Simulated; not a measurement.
# From HSE06 to G0W0: Bi2Te3 (Tellurobismuthite)

How far does one-shot GW move the HSE06 gap of Bi2Te3 (Tellurobismuthite)?

Main program and level: unnamed code; HSE06, then G0W0 on it, plane waves, PAW.

**The experiments to reproduce.**

- Gap 0.14 eV: indirect optical gap from Tauc plot; FTIR optical absorption; 300 K; ceramic (individual Bi2Te3) (“Metavalently bonded tellurides: the essence of improved thermoelectric performance in elemental Te”, 2024, pmc:11014947).

- Gap 170 meV: fundamental gap, upper end of quoted experimental range; earlier experiments; bulk crystal (quoted in “Bulk Band Structure of Bi2Te3”, 2014, arxiv:1403.3050).

- Gap 175 ± 10 meV: direct gap in the mirror planes; Landau level spectroscopy, quoted from earlier work; film (quoted in “Electronic band structure of Sb2Te3”, 2023, arxiv:2312.07402).

- Gap 130 meV: fundamental gap, lower end of quoted experimental range; earlier experiments; bulk crystal (quoted in “Bulk Band Structure of Bi2Te3”, 2014, arxiv:1403.3050).

- Gap 145 meV: indirect bulk gap, separation between bulk valence band and bulk conduction band from ARPES; ARPES (He I, 21.2 eV); 300 K; film (10 quintuple layer MBE film, air-exposed for 5 min so that the conduction band is occupied) on BaF2 (111) (“Intrinsic conduction through topological surface states of insulating Bi2Te3 epitaxial thin films”, 2014, arxiv:1410.1356).

This is a selection; 1 further report is not listed.

Report form: the programs' logs are mostly left out.

In doubt: masses and optical values from hybrid runs of this build are listed as unsure (step 3), which bears on the screening that GW takes from such a start.

## 1. Set-up

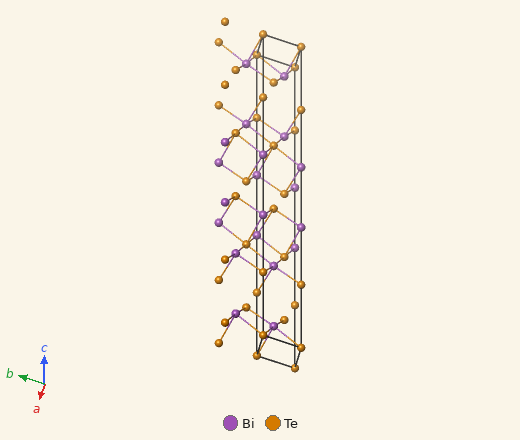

The cell as given, from a free direction (bismuth purple, tellurium orange). 1×2×1 cells are drawn. This picture shows the conventional cell, with its axes. Bonds to atoms that aren't drawn are left out. Some periodic images of atoms are drawn too.

Structure file:

```cif
data_structure
_symmetry_space_group_name_H-M 'R-3m:H'
_symmetry_Int_Tables_number 166
_cell_length_a 4.3860
_cell_length_b 4.3860
_cell_length_c 30.4970
_cell_angle_alpha 90.000
_cell_angle_beta 90.000
_cell_angle_gamma 120.000
_cell_volume 508.07
loop_
_atom_site_label
_atom_site_type_symbol
_atom_site_symmetry_multiplicity
_atom_site_Wyckoff_symbol
_atom_site_fract_x
_atom_site_fract_y
_atom_site_fract_z
_atom_site_occupancy
Bi1 Bi 6 c 0.66667 0.33333 0.73333 1
Te1 Te 3 a 0.00000 0.00000 0.00000 1
Te2 Te 6 c 0.33333 0.66667 0.87617 1
```

The cell and positions come from the Crystallography Open Database and are kept as given unless a step says otherwise. Spin-orbit coupling is left out unless a step names it. The default PAW set here is soft_2. Its files were made with PBE.

## 2. The starting point: HSE06

The screened hybrid is the usual rung above semilocal functionals: a quarter of exact exchange, cut off beyond a few ångström.

This step: DFT, HSE06, plane waves, PAW.

input.yaml

```yaml
crystal:
  lattice:
    - [2.193, 1.2661291403, 10.1656666667]
    - [-2.193, 1.2661291403, 10.1656666667]
    - [0.0, -2.5322582807, 10.1656666667]
  atoms:
    - { symbol: Bi, position: [0.4, 0.4, 0.4] }
    - { symbol: Bi, position: [0.6, 0.6, 0.6] }
    - { symbol: Te, position: [0.0, 0.0, 0.0] }
    - { symbol: Te, position: [0.2095, 0.2095, 0.2095] }
    - { symbol: Te, position: [0.7905, 0.7905, 0.7905] }
kpoints:
  mp_grid: { grid: [4, 4, 4] }
  band_path:
    path:
      - [0.0, 0.0, 0.0]
      - [0.5, 0.5, 0.5]
      - [0.8229916075, 0.1770083925, 0.5]
      - [0.5, -0.1770083925, 0.1770083925]
      - [0.5, 0.0, 0.0]
      - [0.3385041962, -0.3385041962, 0.0]
      - [0.6614958038, 0.0, 0.3385041962]
      - [0.5, 0.0, 0.5]
    npoints: 1
hamiltonian:
  xc: hse06
scf:
  occupations: { method: fixed }
  n_extra_bands: 5
output:
  forces: true
  stress: true
  eigenvalues: true
  write_density: true
  write_potential: true
  elf: true
  volumetric_format: npy
```

Started as:

```
$ dft run input.yaml --threads 3 --pin off --max-ram 64512MiB --backend cuda --events-out ev --progress --plain --runs-dir out --devices 1 --max-vram 24GiB  # rebuilt from the run's record
```

The job ended after 62 s (1 × NVIDIA H100 80GB HBM3 (shared by 3 runs) with 3 threads of AMD EPYC 7R13 (Zen 3), shared host; peak memory 3.4 GiB).

Numbers from this step:

* gap: 0.6415 eV
* valence top at: Γ
* conduction bottom at: Γ
* least direct gap: 0.6415 eV
* exact-exchange fraction: 0.25

The gap is direct, at Γ.

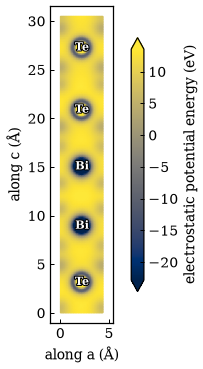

Electrostatic potential energy in the ac plane of the conventional cell at fractional y = 0.000, with atoms of Bi and Te within 0.2 Å of it. With pseudopotentials it is smooth inside the atoms' cores, unlike the true potential. The map starts off the cell's origin, so that atoms lie inside it.

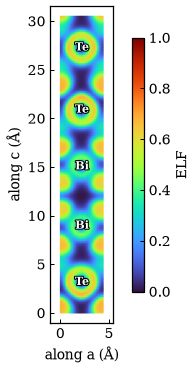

ELF in the ac plane of the conventional cell at fractional y = 0.000, with atoms of Bi and Te within 0.2 Å of it. It is the smooth field of the valence electrons, not physical close to the nuclei. The map starts off the cell's origin, so that atoms lie inside it.

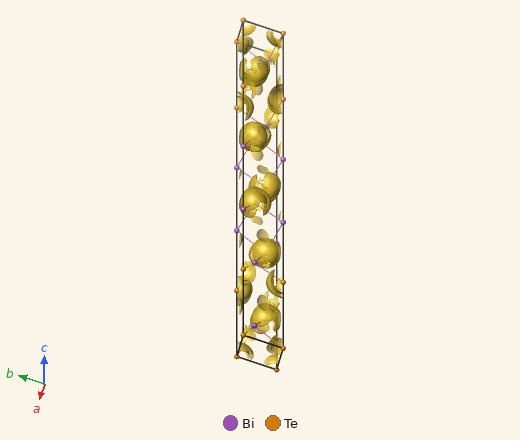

Surface of ELF = 0.61. Bonds to atoms that aren't drawn are left out.

## 3. G0W0 on the 4×4×4 mesh

Now the one-shot GW correction: screening in the RPA, then the self-energy of the levels asked for.

This step: G0W0 on HSE06, plane waves, PAW.

input.yaml, the sections that differ from step 2:

```yaml
kpoints:
  mp_grid: { grid: [4, 4, 4] }
scf:
  occupations: { method: fixed }
gw:
  n_empty_bands: 928
  ecut_chi: 180.0
  qp_bands: [v2, c2]
  qp_kpoints: band_edges
  screening: { model: contour_deformation }
# crystal, hamiltonian: as in step 2
# output: removed
```

Run time: 3.7 min. Hardware: 1 × NVIDIA H100 80GB HBM3 (shared by 3 runs) with 3 threads; peak memory 4.5 GiB.

This step gave:

| Quantity | Value |
| --- | --- |
| bands summed | 967 |
| RPA ε∞ on this mesh (eigenvalues) | 25.74, 29.82, 29.82 |
| plane waves in the screening matrix | 941 |
| q-points in the mesh | 64 |
| G0W0 gap on the mesh | 0.6491 eV |
| k of the valence top | 0, 0, 0 |
| k of the conduction bottom | 0, 0, 0 |
| starting gap on the mesh | 0.6414 eV |
| Z at the valence top | 0.7723 |
| Z at the conduction bottom | 0.7871 |
| least direct G0W0 gap on the computed points | 0.6491 eV |

The gap on the mesh goes from 0.64 eV to 0.65 eV, a correction of +0.01 eV. Between the two edge states, bare exchange in place of the xc potential would open the gap by 3.19 eV, and correlation takes back 3.19 eV.

Limits: finite bands, cutoff and mesh; mesh may overstate the screening; no spin-orbit coupling. v1 is the top filled band, c1 the lowest empty one. Levels before and after the correction, in eV, zero at the valence-band top of each column:

```csv
,conduction bottom,valence top
HSE06,0.64,0.00
G0W0,0.65,0.00
```

```csv
,level,occupation,energy (eV)
HSE06,Γ v2,2,-1.048
HSE06,Γ v1,2,0.000
HSE06,Γ c1,0,0.641
HSE06,Γ c2,0,0.927
G0W0,Γ v2,2,-0.978
G0W0,Γ v1,2,0.000
G0W0,Γ c1,0,0.649
G0W0,Γ c2,0,0.968
```

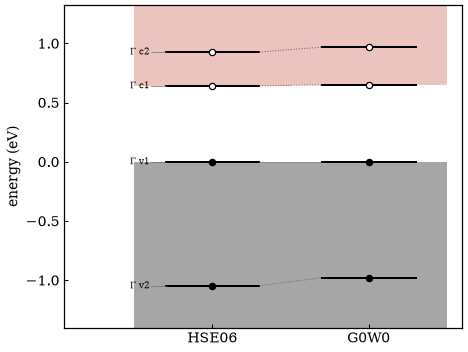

Levels before and after the correction. Shaded: valence and conduction bands. Filled marks are occupied levels, open marks empty ones.

Mean over the mesh in bins of 0.25 1/Å. The static inverse dielectric function, diagonal by length of q+G:

```csv
length of q+G (Å⁻¹),"static inverse dielectric function, diagonal"
0.23,0.0693
1.04,0.337
1.76,0.574
2.52,0.741
3.26,0.845
3.75,0.898
4.50,0.943
5.25,0.967
6.00,0.981
6.75,0.989
```

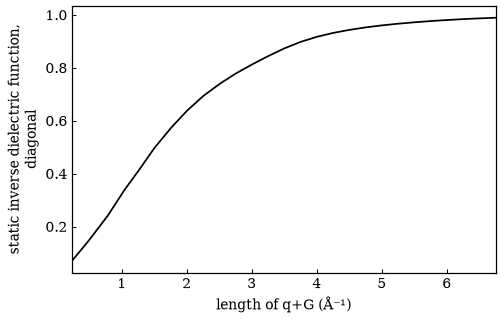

Static inverse dielectric function, diagonal, plotted against length of q+G.

How the two edges are built up, in eV (the quasiparticle level is the starting level plus Σx plus Σc less Vxc):

```csv
run,edge,start,Σx,Σc,Vxc,Z,QP
G0W0,valence top,9.07,-14.79,-0.01,-14.54,0.77,8.81
G0W0,conduction bottom,9.71,-9.69,-3.20,-12.64,0.79,9.46
```

For a hybrid start, Vxc holds its share of exact exchange.

## 4. Outcome

```json
{"HSE06 gap": "0.64 eV, direct", "G0W0 gap on the mesh": "0.65 eV, from k = Γ to k = Γ", "GW settings": "4×4×4 mesh, 928 empty bands, screening to 180 eV", "known limits": "not at the basis limit; mesh may overstate the screening; no spin-orbit coupling"}
```

The correction moves the gap on the mesh from 0.64 eV to 0.65 eV (+0.01 eV): the valence edge shifts by −0.26 eV and the conduction edge by −0.25 eV on the run's own scale. Z is 0.77 and 0.79 at the edges, as usual for well-defined quasiparticles. The GW step took 3.7 min, about 3.6 times the 62 s of the HSE06 step. Bands and cutoff are finite, so the gap is not at the basis limit. The miss can reach some tenths of an eV and take either sign; the mesh is an error of its own. Against experiment, by G0W0@HSE06: the gap of 0.65 eV lies +0.51 eV from the measured 0.14 eV (indirect, 300 K, 2024); the gap of 0.65 eV lies +0.48 eV from the measured 170 meV (kind not stated, quoted 2014); the direct gap of 0.65 eV lies +0.47 eV from the measured 175 ± 10 meV (direct, quoted 2023); the gap of 0.65 eV lies +0.52 eV from the measured 130 meV (kind not stated, quoted 2014); the gap of 0.65 eV lies +0.50 eV from the measured 145 meV (indirect, 300 K, on BaF2 (111), 2014). An exciton line or allowed optical edge lies below the quasiparticle gap by the binding energy; a forbidden edge can push the onset above it. The calculation has static nuclei and no excitons; a measured gap holds zero-point and thermal motion, which mostly lowers it. With atoms this heavy the missing spin-orbit coupling can matter too. Where an edge is built on 6p states of lead, bismuth or thallium, scalar-relativistic gaps usually stand too wide, by a few tenths to over one eV. The RPA ε∞ on this mesh reaches over 25; with a narrow direct gap a coarse mesh can overstate it, and the correction is then too small.

[Paths, hosts, dates, memory and timing lines, banners, echoed tables and standing remarks are left out of the program output.]

[Logs are printed without paths, hosts, clocks, repeated set-up lines and the standing remarks that a program may print on its own settings, such as how far it seeks lower states.]

[Runs of the session that timed out or met a known fault of the program may be left out.]

[Cells called generated may have been cut or substituted from an entry of the Crystallography Open Database or the Materials Project.]

[Hosts, paths, dates, database ids (printed as entryN), source tags and the programs' standing remarks are cut or masked in the printed files.]
